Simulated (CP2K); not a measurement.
# B3LYP/6-31G(d) (spherical functions) run of C4H6 (1-butyne)

Aim: the energy change on altering one bond length of C4H6 (1-butyne) at B3LYP/6-31G* (spherical functions), from 2 runs. 

The results are computed with CP2K 2026.2.

1 further run of the same task is left out (set aside as unsound or not needed).

**Measured values to compare with.**

NIST CCCBDB quotes, for the gas: dipole moment 0.78 D.

The runs below are set against these values where they give the same quantity.

## (1) The system as given

C4H6: 10 atoms, total charge 0, spin state singlet. SMILES: `C#CCC`. Geometry: relaxed at PBE0-D4/def2-TZVP.

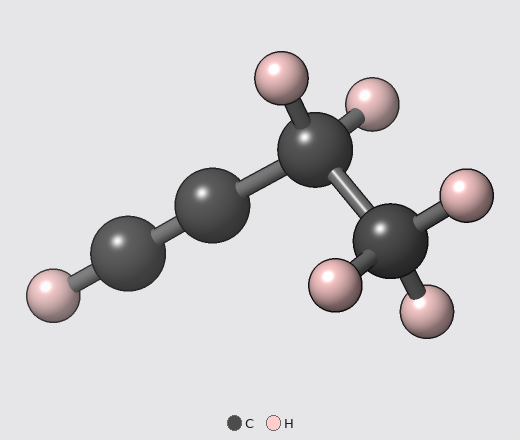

The structure, seen from a chosen angle (carbon dark grey, hydrogen pink).

## (2) A single-point energy at B3LYP/6-31G(d) (spherical functions)

mol.inp

```
&GLOBAL
  PROJECT mol
  RUN_TYPE ENERGY
  PRINT_LEVEL MEDIUM
&END GLOBAL

&FORCE_EVAL
  METHOD Quickstep
  &DFT
    BASIS_SET_FILE_NAME ./6_31gs.basis
    POTENTIAL_FILE_NAME POTENTIAL
    &QS
      METHOD GAPW
      EPS_DEFAULT 1.0E-10
    &END QS
    ! plane-wave cutoff in Ry
    &MGRID
      CUTOFF 280
      REL_CUTOFF 50
      NGRIDS 4
    &END MGRID
    ! no periodic images
    &POISSON
      PERIODIC NONE
      POISSON_SOLVER MULTIPOLE
    &END POISSON
    &SCF
      SCF_GUESS ATOMIC
      EPS_SCF 1.0E-07
      MAX_SCF 150
      ADDED_MOS 3
      &DIAGONALIZATION
        ALGORITHM STANDARD
      &END DIAGONALIZATION
      &MIXING
        METHOD DIRECT_P_MIXING
        ALPHA 0.4
      &END MIXING
    &END SCF
    &XC
      &XC_FUNCTIONAL
        &HYB_GGA_XC_B3LYP
        &END HYB_GGA_XC_B3LYP
      &END XC_FUNCTIONAL
      &HF
        FRACTION 0.2
        &SCREENING
          EPS_SCHWARZ 1.0E-10
        &END SCREENING
        &MEMORY
          MAX_MEMORY 1050
        &END MEMORY
      &END HF
    &END XC
    ! extra output
    &PRINT
      &MOMENTS
        PERIODIC F
        REFERENCE COM
        MAX_MOMENT 1
      &END MOMENTS
      &MO ON
        ENERGIES T
        OCCUPATION_NUMBERS T
        NDIGITS 6
        &EACH
          QS_SCF 0
        &END EACH
        ADD_LAST NUMERIC
      &END MO
      &LOWDIN ON
      &END LOWDIN
      &HIRSHFELD OFF
      &END HIRSHFELD
    &END PRINT
  &END DFT
  ! atoms, cell and kinds
  &SUBSYS
    &CELL
      ABC 9.7 11.1 10.5
      PERIODIC NONE
    &END CELL
    &COORD
      UNIT bohr
      C     -1.3431228     3.1751367    -2.6103354
      C     -0.1103600     1.6806657    -1.4295211
      C      1.3330317    -0.1505734     0.0219586
      C     -0.3344437    -1.8705643     1.6283770
      H     -2.4259548     4.5039921    -3.6613066
      H      2.4719696    -1.2863555    -1.2799304
      H      2.6742837     0.8616395     1.2296637
      H      0.8235993    -3.2131391     2.6835056
      H     -1.4424280    -0.7683437     2.9734274
      H     -1.6465751    -2.9324581     0.4441612
    &END COORD
    &TOPOLOGY
      &CENTER_COORDINATES
      &END CENTER_COORDINATES
    &END TOPOLOGY
    &KIND C
      BASIS_SET 6-31Gs
      POTENTIAL ALL
      LEBEDEV_GRID 194
      RADIAL_GRID 100
    &END KIND
    &KIND H
      BASIS_SET 6-31Gs
      POTENTIAL ALL
      LEBEDEV_GRID 194
      RADIAL_GRID 100
    &END KIND
  &END SUBSYS
&END FORCE_EVAL
```

Run with:

```sh
$ OMP_NUM_THREADS=1 cp2k.psmp -i mol.inp -o mol.out
```

The log of the run:

```text
CP2K| version string:                                       CP2K version 2026.2
[...]
 GLOBAL| Method name                                                        CP2K
[...]
 GLOBAL| Run type                                                         ENERGY
[...]
 DFT| Spin restricted Kohn-Sham (RKS) calculation                            RKS
 DFT| Multiplicity                                                             1
[...]
 DFT| Charge                                                                   0
[...]
 FUNCTIONAL| HYB_GGA_XC_B3LYP:
[...]
 QS| Method:                                                                GAPW
[...]
 QS| Density cutoff [a.u.]:                                                140.0
[...]
 QS| Relative density cutoff [a.u.]:                                        25.0
[...]
                             - Atoms:                                         10
[...]
                             - Spherical basis functions:                     68
[...]
 Number of electrons:                                                         30
[...]
     1 P_Mix/Diag. 0.40E+00    2.1     0.48027976      -156.6497621862 -1.57E+02
[...]
    16 DIIS/Diag.  0.60E-07    1.2     0.00000003      -155.9623593309 -4.26E-13
  *** SCF run converged in    16 steps ***
[...]
  Overlap energy of the core charge distribution:               0.00007353635562
  Self energy of the core charge distribution:               -124.91383022942121
  Core Hamiltonian energy:                                    -26.22923661334067
  Hartree energy:                                              50.79712755094993
  Exchange-correlation energy:                                 -7.95252869647814
  Hartree-Fock Exchange energy:                                -4.56940768809447
[...]
                     Mulliken Population Analysis
 #  Atom  Element  Kind  Atomic population                           Net charge
       1     C        1          6.488529                             -0.488529
       2     C        1          5.674477                              0.325523
       3     C        1          6.386233                             -0.386233
       4     C        1          6.436691                             -0.436691
       5     H        2          0.818924                              0.181076
       6     H        2          0.830611                              0.169389
       7     H        2          0.830424                              0.169576
       8     H        2          0.852510                              0.147490
       9     H        2          0.840682                              0.159318
      10     H        2          0.840917                              0.159083
 # Total charge                             30.000000                 -0.000000
[...]
  Dipole moment [Debye]
    X=  0.2838929E+00 Y= -0.4766476E+00 Z=  0.3860800E+00  Total=      0.6759038
 ENERGY| Total FORCE_EVAL ( QS ) energy [hartree]           -155.962359330879622
[...]
```

Wall time 21 s (1 thread of Arm Neoverse V2, shared host); peak memory 0.64 GiB.

## (3) The distorted shape, same level

calc.inp

```
&GLOBAL
 PROJECT_NAME calc
 RUN_TYPE ENERGY
 PRINT_LEVEL MEDIUM
&END GLOBAL

&FORCE_EVAL
 METHOD Quickstep
 &DFT
  BASIS_SET_FILE_NAME ./6_31gs.basis
  POTENTIAL_FILE_NAME POTENTIAL
  CHARGE 0
  MULTIPLICITY 1
  &QS
   METHOD GAPW
   EPS_DEFAULT 1.0E-10
  &END QS
  &MGRID
   CUTOFF 280
   REL_CUTOFF 50
   NGRIDS 4
  &END MGRID
  &POISSON
   PERIODIC NONE
   POISSON_SOLVER MULTIPOLE
  &END POISSON
  &SCF
   SCF_GUESS ATOMIC
   EPS_SCF 1.0E-07
   MAX_SCF 80
   ADDED_MOS 5
   &DIAGONALIZATION
    ALGORITHM STANDARD
   &END DIAGONALIZATION
   &MIXING
    METHOD DIRECT_P_MIXING
    ALPHA 0.4
   &END MIXING
  &END SCF
  &XC
   &XC_FUNCTIONAL
    &HYB_GGA_XC_B3LYP
    &END HYB_GGA_XC_B3LYP
   &END XC_FUNCTIONAL
   &HF
    FRACTION 0.2
    &SCREENING
     EPS_SCHWARZ 1.0E-10
     SCREEN_ON_INITIAL_P F
    &END SCREENING
    &INTERACTION_POTENTIAL
     POTENTIAL_TYPE COULOMB
    &END INTERACTION_POTENTIAL
    &MEMORY
     MAX_MEMORY 1050
    &END MEMORY
   &END HF
  &END XC
  &PRINT
   &MOMENTS
    PERIODIC F
    REFERENCE COM
    MAX_MOMENT 1
   &END MOMENTS
   &MO ON
    ENERGIES T
    OCCUPATION_NUMBERS T
    NDIGITS 6
    &EACH
     QS_SCF 0
    &END EACH
    ADD_LAST NUMERIC
   &END MO
   &LOWDIN ON
   &END LOWDIN
   &HIRSHFELD OFF
   &END HIRSHFELD
  &END PRINT
 &END DFT
 &SUBSYS
  &CELL
   ABC [angstrom] 9.7 11.7 10.8
   PERIODIC NONE
  &END CELL
  &COORD
   UNIT bohr
   C     -2.2696064     4.2492533    -3.4544836
   C     -1.0368436     2.7547823    -2.2736693
   C      0.4065481     0.9235432    -0.8221896
   C     -1.2609273    -0.7964478     0.7842288
   H     -3.3524384     5.5781087    -4.5054548
   H      1.5454861    -0.2122389    -2.1240786
   H      1.7478001     1.9357561     0.3855155
   H      0.8235993    -3.2131391     2.6835056
   H     -2.3689115     0.3057728     2.1292791
   H     -2.5730587    -1.8583416    -0.3999870
  &END COORD
  &TOPOLOGY
   &CENTER_COORDINATES
   &END CENTER_COORDINATES
  &END TOPOLOGY
  &KIND C
   BASIS_SET 6-31Gs
   POTENTIAL ALL
   LEBEDEV_GRID 194
   RADIAL_GRID 100
  &END KIND
  &KIND H
   BASIS_SET 6-31Gs
   POTENTIAL ALL
   LEBEDEV_GRID 194
   RADIAL_GRID 100
  &END KIND
 &END SUBSYS
&END FORCE_EVAL
```

Run with:

```sh
$ OMP_NUM_THREADS=1 cp2k.psmp -i calc.inp > calc.out 2>&1
```

The log of the run:

```text
CP2K| version string:                                       CP2K version 2026.2
[...]
 GLOBAL| Method name                                                        CP2K
[...]
 GLOBAL| Run type                                                         ENERGY
[...]
 DFT| Spin restricted Kohn-Sham (RKS) calculation                            RKS
 DFT| Multiplicity                                                             1
[...]
 DFT| Charge                                                                   0
[...]
 FUNCTIONAL| HYB_GGA_XC_B3LYP:
[...]
 QS| Method:                                                                GAPW
[...]
 QS| Density cutoff [a.u.]:                                                140.0
[...]
 QS| Relative density cutoff [a.u.]:                                        25.0
[...]
                             - Atoms:                                         10
[...]
                             - Spherical basis functions:                     68
[...]
 Number of electrons:                                                         30
[...]
     1 P_Mix/Diag. 0.40E+00    2.2     0.48033665      -156.4197387444 -1.56E+02
[...]
    17 DIIS/Diag.  0.12E-06    1.2     0.00000008      -155.8382510674  5.68E-14
  *** SCF run converged in    17 steps ***
[...]
  Overlap energy of the core charge distribution:               0.00007269882091
  Self energy of the core charge distribution:               -124.91383022942121
  Core Hamiltonian energy:                                    -26.59459723206514
  Hartree energy:                                              51.14827714755381
  Exchange-correlation energy:                                 -7.82114963385678
  Hartree-Fock Exchange energy:                                -4.52873008732704
[...]
                     Mulliken Population Analysis
 #  Atom  Element  Kind  Atomic population                           Net charge
       1     C        1          6.472559                             -0.472559
       2     C        1          5.687083                              0.312917
       3     C        1          6.398370                             -0.398370
       4     C        1          6.275306                             -0.275306
       5     H        2          0.811459                              0.188541
       6     H        2          0.815528                              0.184472
       7     H        2          0.815484                              0.184516
       8     H        2          1.063812                             -0.063812
       9     H        2          0.830139                              0.169861
      10     H        2          0.830259                              0.169741
 # Total charge                             30.000000                 -0.000000
[...]
  Dipole moment [Debye]
    X= -0.3296403E+00 Y=  0.5569564E+00 Z= -0.4485626E+00  Total=      0.7874463
 ENERGY| Total FORCE_EVAL ( QS ) energy [hartree]           -155.838251067402865
[...]
```

It took 23 s on 1 thread of Arm Neoverse V2, shared host; peak memory 0.69 GiB.

## (4) What came out

Level: B3LYP/6-31G* (spherical functions).

| quantity | value |
| --- | --- |
| first shape: total energy | -155.96236 Eh |
| first shape: dipole moment | 0.68 D |
| first shape: HOMO energy | -7.03 eV |
| first shape: LUMO energy | 1.63 eV |
| first shape: HOMO–LUMO gap | 8.65 eV |
| distorted shape: total energy | -155.83825 Eh |
| distorted shape: dipole moment | 0.79 D |
| distorted shape: HOMO energy | -7.24 eV |
| distorted shape: LUMO energy | -1.67 eV |
| distorted shape: HOMO–LUMO gap | 5.57 eV |
| energy change with the C4–H8 bond stretched from 1.092 to 1.965 Å | 3.377 eV |

With the C4–H8 bond stretched from 1.092 to 1.965 Å the energy rises by 3.38 eV (78 kcal/mol). The first shape isn't relaxed at this level, so the change isn't measured from a minimum. A restricted reference can't describe the breaking bond well at this length. Experiment gives 0.78 D for the dipole moment (NIST CCCBDB), so the computed value is 0.10 D (13 %) too low.
